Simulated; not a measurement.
# Sn_Zn in ZnO (P6_3mc), charge 0, part 2 of 2

One charge state (0) of a substitutional impurity in ZnO (P6_3mc), run in a cell of 72 host atoms with 1 Zn taken out and 1 Sn put in.

Plane-wave PAW DFT, r2SCAN; relaxation and single points of a defect supercell.

So far: The structure; Relaxation, r2SCAN.

### Step 2. Relaxation, r2SCAN (continued)

Level of this step: plane-wave PAW DFT, r2SCAN; relaxation of all atoms of a defect supercell; PAW set soft_1.

Relaxation path:

```csv
step,energy less that of the first step (eV),largest force component (eV/Å)
1,0.0000,3.1514
2,-1.2069,1.2768
3,-1.8963,0.3102
4,-1.9643,0.1918
5,-1.9741,0.1107
6,-1.9836,0.1494
7,-1.9887,0.1665
8,-1.9935,0.0493
9,-1.9936,0.0105
```

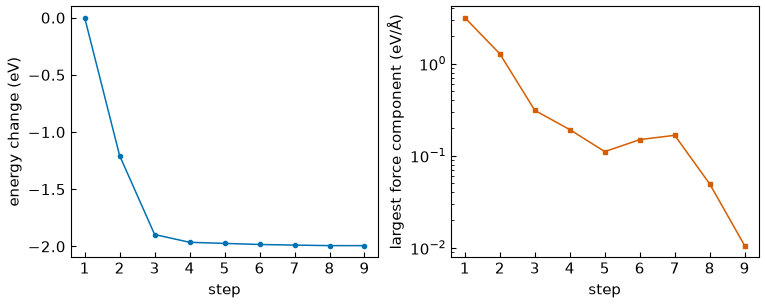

Energy and largest force along the relaxation.

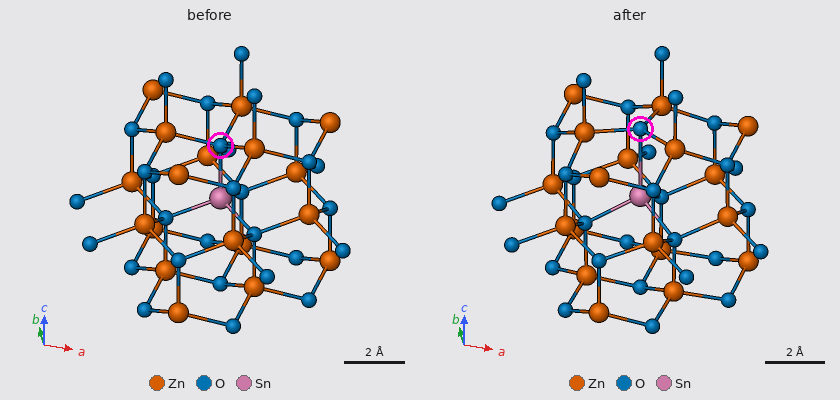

Before and after: the atoms that start within 5 Å of the centre. O40, which moves most, is ringed if it is among them.

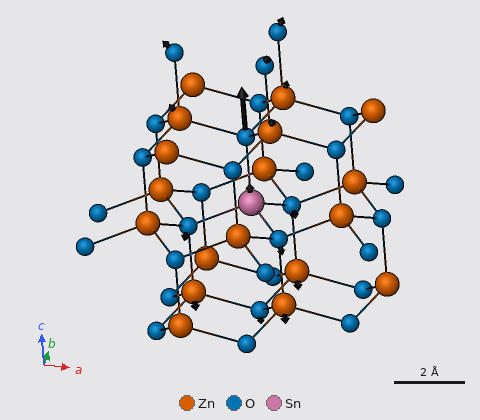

Displacements in the relaxation from the typed sites near the centre, exaggerated, the mean shift taken out; the longest in the cell stands for 0.75 Å.

The atoms that moved most (Å, from the sites as typed, ahead of the random displacement, the mean shift of all atoms taken out):

```csv
atom,dx,dy,dz,length
O40,0.000,-0.004,0.750,0.750
Zn34,-0.004,0.003,-0.195,0.195
Zn9,0.008,0.000,-0.165,0.165
Zn33,0.004,-0.002,-0.165,0.165
Zn41,0.003,-0.007,-0.162,0.163
Sn38,-0.001,-0.002,0.155,0.155
O15,-0.090,-0.046,0.117,0.155
O47,-0.006,0.103,0.114,0.154
```

The largest force component ends at 0.0105 eV/Å, within the tolerance of 0.02 eV/Å. The energy fell by 1.99 eV, counted from the randomly displaced start.

Neighbours of Sn38 at the end:

```csv
atom,distance (Å)
O11,2.129
O43,2.130
O35,2.132
O40,2.573
Zn37,3.210
Zn45,3.211
Zn13,3.215
Zn6,3.243
Zn30,3.246
Zn70,3.247
Zn62,3.251
Zn14,3.251
Zn46,3.255
```

### Step 3. Single point

The relaxed structure is kept and the sampling changed to a 2×2×2 shifted mesh. This run also reports how far each state near the gap is spread.

The sampling is now a 2×2×2 shifted mesh.

Input file q0.point/input.yaml:

```yaml
crystal:
  checkpoint: "../q0.relax.run"
  host: checkpoint
basis:
  ecutwfc: 500
  xc_grid: 2
hamiltonian:
  xc: r2scan
  pseudopotentials: { kind: paw, paw: { folder: soft_1 } }
kpoints:
  mp_grid: { grid: [2, 2, 2], shift: [0.5, 0.5, 0.5] }
scf:
  occupations: { method: fermi_dirac, width: 0.01 }
  max_iter: 100
output:
  forces: true
  eigenvalues: true
  charged_corrections:
    epsilon: [5.3, 5.3, 5.34]
    static_epsilon: [10.07, 10.07, 10.93]
    defect_position: [0.444444, 0.555556, 0.500209]
  eigenstates: { localisation: true }
  populations: true
  band_densities: [{ bands: [v1, v1] }, { bands: [c1, c1] }]
  write_density: true
  write_potential: true
  volumetric_format: npy
  elf: true
checkpoint:
  read: "../q0.relax.run"
  write: "../q0.point.run"
  compress: false
  write_wavefunctions: false
  write_every: 100000
```

On the command line:

```sh
$ dft run input.yaml --threads 4 --pin off --max-ram 15073MiB --backend cpu --events-out ev --progress --plain --runs-dir out
```

Numbers of over 12 decimals in the logs are rounded to 6 here.

What it wrote:

```text
[...]
crystal.checkpoint: the structure is that of <dir>, a `relax` run, at its step 9: its result, under r2scan at a charge of 0 e; 72 atoms read, 0 with a starting moment; crystal.structure_sha256 for this input is
[...]
Crystal: 72 atoms, lattice volume = 850.248 Å³
Basis set: ecut = 500 eV, 21561 PW (Γ), exchange–correlation on 144×144×160 points (8 copies of the dense FFT grid, shifted against one another)
Bands: 397, of which v1, the nominal top of the filled ones, is band 325 counted from 1 (324 counted from 0)
Symmetry: 1 space group operations
[...]
k-points: 4 of 8 (time reversal used)
[...]
Stability of the state it starts from, as read at its close in the unpolarized treatment: not read negative (Ritz values of 1 − χ₀K, real part plus size of imaginary part, from 1.0 to 1.1, by its mixing steps under no symmetry)
[...]
SCF iter   8: F=-142928.593101 eV  HF=-142928.593101 eV  |F-HF|=1.08e-8  |Δ(HF+E_count)|=   6.46e-9  Δρ=2.68e-6  dr2=6.21e-8  dr2_τ=3.89e-9  ethr=1.54e-11  ⟨swp⟩=9.0  Hψ=11356  notcnv=0
SCF 1 converged in 8 iterations: F = -142928.593101 eV  dr2 = 6.21e-8
[...]
SCF converged after 8 iterations
Free energy (F): -142928.593101 eV
[...]
Internal energy: -142928.593101 eV  (E = F + TS)
E sigma→0 (E₀):  -142928.593101 eV
Fermi energy:    8.833494 eV
[...]
--- Forces (eV/Å), atoms counted from 1 ---
  atom   1  Zn    -0.01409589    -0.00241784    -0.00186178
  atom   2  Zn     0.00733853    -0.02136595     0.00849605
  [... 3 atoms left out ...]
  atom   6  Zn    -0.01034656    -0.06004147     0.00181099
  [... 4 atoms left out ...]
  atom  11  O      0.11176125     0.05349400     0.08541111
  [... 2 atoms left out ...]
  atom  14  Zn    -0.03477136    -0.00047298     0.00751796
  [... 15 atoms left out ...]
  atom  30  Zn     0.01812026    -0.05160136     0.01272085
  [... 4 atoms left out ...]
  atom  35  O     -0.11917985     0.05863924     0.08011297
  [... 2 atoms left out ...]
  atom  38  Sn     0.00953062     0.00717140    -0.08500882
  [... 1 atom left out ...]
  atom  40  O      0.00516680     0.01200994    -0.12725723
  [... 2 atoms left out ...]
  atom  43  O      0.01225991    -0.12114815     0.08966475
  [... 2 atoms left out ...]
  atom  46  Zn    -0.01618856     0.02134988     0.00768999
  [... 23 atoms left out ...]
  atom  70  Zn     0.04279353     0.02882675     0.00013072
  [... 2 atoms left out ...]
  max |Σ_I F_I| component: 3.39e-2 eV/Å
--- Band table (eV) ---
[...]
[... further k-points left out ...]
--- Löwdin populations: 72 sites ---
  site symbol       q [e]
     0     Zn     10.5167
     1     Zn     10.5162
  [... 3 atoms left out ...]
     5     Zn     10.5233
  [... 4 atoms left out ...]
    10      O      7.1412
  [... 2 atoms left out ...]
    13     Zn     10.5229
  [... 15 atoms left out ...]
    29     Zn     10.5232
  [... 4 atoms left out ...]
    34      O      7.1423
  [... 2 atoms left out ...]
    37     Sn     13.1659
  [... 1 atom left out ...]
    39      O      7.2345
  [... 2 atoms left out ...]
    42      O      7.1413
  [... 2 atoms left out ...]
    45     Zn     10.5229
  [... 23 atoms left out ...]
    69     Zn     10.5234
  [... 2 atoms left out ...]
  spilling = 0.009012 (of n_electrons = 650.000000)
--- Band densities, each state counted as filled ---
  window                                       electrons  max residual (eV)  cut levels
  bands: [v1, v1]                               2.000000             1.1e-9           0
  bands: [c1, c1]                               2.000000             7.0e-5           0
```

Elapsed: 3.9 min, on 4 threads of Arm Neoverse V1, shared host; peak memory 7.4 GiB.

Under r2SCAN at a 2×2×2 shifted mesh the largest force component on this structure is 0.13 eV/Å, so it isn't at rest in these settings.

From eigenstates.tsv, first k-point; energies on the run's zero. The participation number counts the atoms that a state is spread over, of 72; bands count from 0.

```csv
spin,band,energy (eV),occupation,participation,largest share on,share
both,319,6.697,2.00,51.9,O44,0.04
both,320,6.753,2.00,52.8,O39,0.04
both,321,6.767,2.00,45.7,O15,0.04
both,322,6.857,2.00,56.5,O15,0.04
both,323,6.975,2.00,46.0,O39,0.05
both,324,8.170,2.00,7.9,Sn38,0.24
both,325,9.871,0.00,66.1,Sn38,0.03
both,326,10.508,0.00,55.3,Sn38,0.04
both,327,10.729,0.00,57.2,Sn38,0.04
both,328,11.146,0.00,57.6,Zn66,0.03
both,329,11.400,0.00,47.8,Sn38,0.07
```

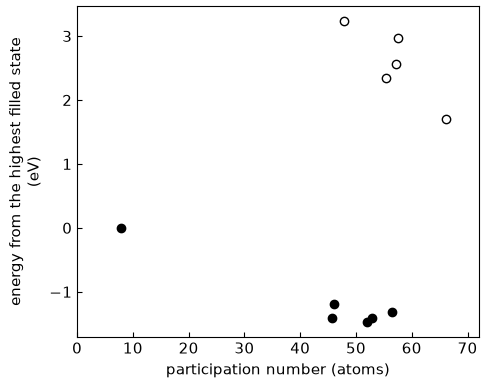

States next to the filling edge at the first k-point: energy against spread. Filled marks are occupied, open marks empty.

Under r2SCAN at the first k-point of a 2×2×2 shifted mesh, the highest filled state is spread over 8 of 72 atoms, and the lowest empty one, 1.70 eV above it, is spread over 66 of 72 atoms.

Löwdin populations of the atoms near the centre, and their excess over far atoms of the same element, which can also hold differences between inequivalent host sites (the log counts sites from 0):

```csv
atom,distance from the centre (Å),electrons,excess
Sn38,0.15,13.166,-
O11,2.07,7.141,-0.178
O43,2.07,7.141,-0.178
O35,2.07,7.142,-0.177
O40,2.73,7.235,-0.085
Zn6,3.24,10.523,0.006
Zn70,3.24,10.523,0.006
Zn14,3.24,10.523,0.005
```

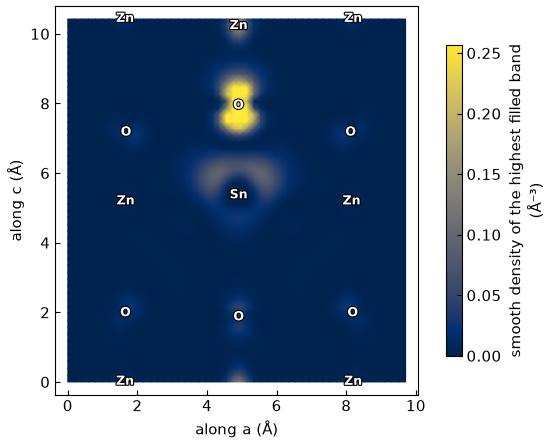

Smooth density of the highest filled band in the ac plane at fractional y = 0.556, through the centre, with atoms of Zn and O and Sn within 0.45 Å of it.

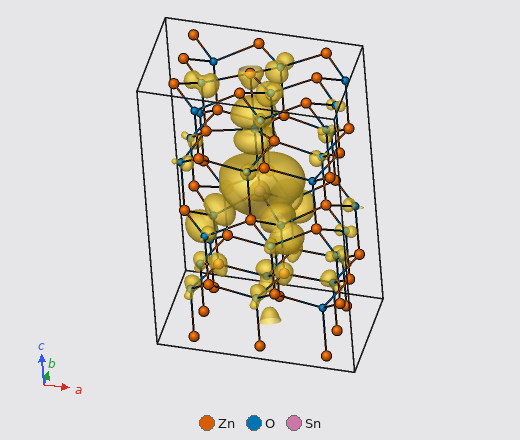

Surface of smooth density of the highest filled band = 0.011 Å⁻³, which holds about 70 % of the integral of its size.

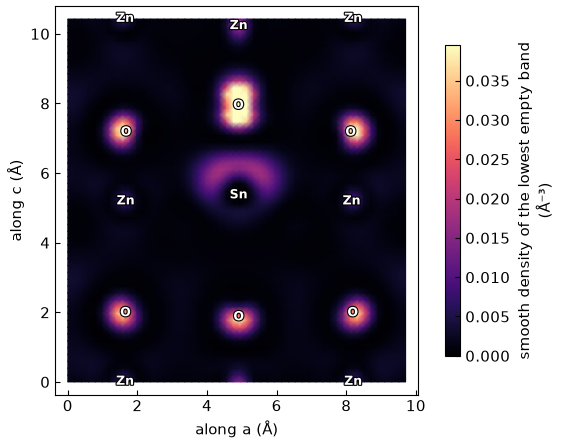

Smooth density of the lowest empty band in the ac plane at fractional y = 0.556, through the centre, with atoms of Zn and O and Sn within 0.45 Å of it.

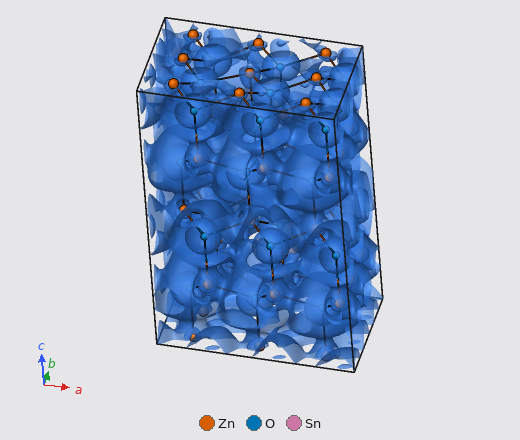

Surface of smooth density of the lowest empty band = 0.002 Å⁻³, which holds about 70 % of the integral of its size.

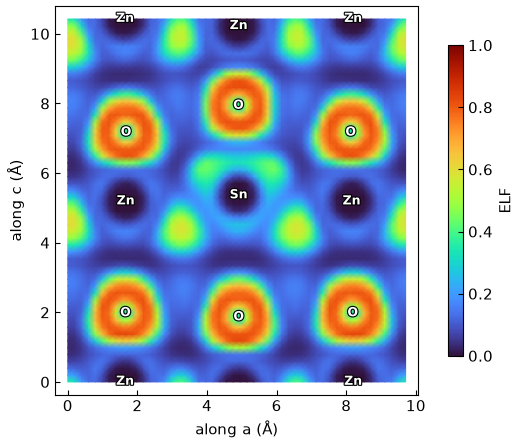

ELF in the ac plane at fractional y = 0.556, through the centre, with atoms of Zn and O and Sn within 0.45 Å of it. It is the smooth field of the valence electrons, not physical close to the nuclei.

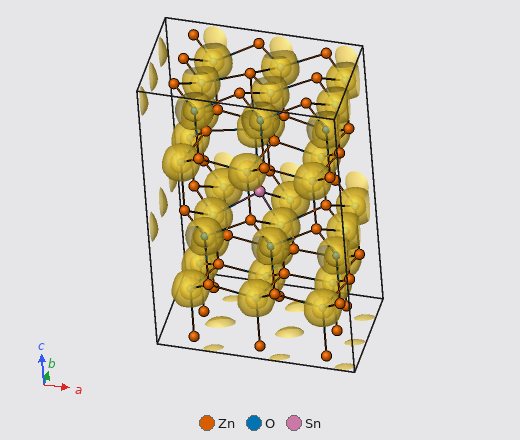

Surface of ELF = 0.76.

From the caveats of place-levels on the r2SCAN run of this state at a 2×2×2 shifted mesh, each cut to its opening words:

- charge 0: its displacements don't fall off away from the defect: farther atoms stand 0.04 Å off the host's places

### Step 4. Summary of results

```
charge                                                                 : 0
total moment                                                           : none, the run has no spin polarisation
energy gained in the first finished relaxation of this state as set up : 1.99 eV, from the randomly displaced start
largest displacement from the ideal sites                              : 0.75 Å
neighbours of Sn38                                                     : O 2.13, O 2.13, O 2.13, O 2.57, Zn 3.21, Zn 3.21, Zn 3.21, Zn 3.24, Zn 3.25, Zn 3.25, Zn 3.25, Zn 3.25, Zn 3.26 Å
move of Sn38 off its site                                              : 0.16 Å
highest filled state at the first k-point                              : spread over 8 of 72 atoms
lowest empty state at the first k-point                                : 1.70 eV above it, spread over 66 of 72 atoms
```

At charge 0 the cell relaxes by 1.99 eV from its start (a figure that depends in part on that start) in its first finished relaxation; after the last one (r2SCAN) atoms stand up to 0.75 Å from the ideal sites; at the first k-point the highest filled state is spread over 8 of 72 atoms and the lowest empty one lies 1.70 eV above it. place-levels (r2SCAN) holds charge 0 at 0 μB, and puts (+1/0) at 1.64 eV (no change of the lowest state) and (0/−1) at 1.27 eV (with band filling) (no change of the lowest state) above the valence top, with a gap of 1.23 eV. The energy fell by 1.994 eV from the randomly displaced start; against the sites as typed, O40 ends farthest off, by 0.75 Å, once the mean shift is taken out. Keep in mind: r2SCAN makes the gap too small and tends to spread out bound carriers; spin–orbit coupling, which can matter with heavy atoms, is left out; force components of up to 0.13 eV/Å remain in a run at the final settings.

[Logs are printed without paths, hosts, clocks, repeated set-up lines and the standing remarks that a program may print on its own settings, such as how far it seeks lower states.]

[Hosts, paths, dates, database ids (printed as entryN), source tags and the programs' standing remarks are cut or masked in the printed files.]

[A defect's name tells the site on which it was built; relaxed atoms can leave that site.]

[For some hosts the program warned that the k-mesh of the response run may be too coarse for force constants and the static dielectric constant; such warnings are not shown here.]
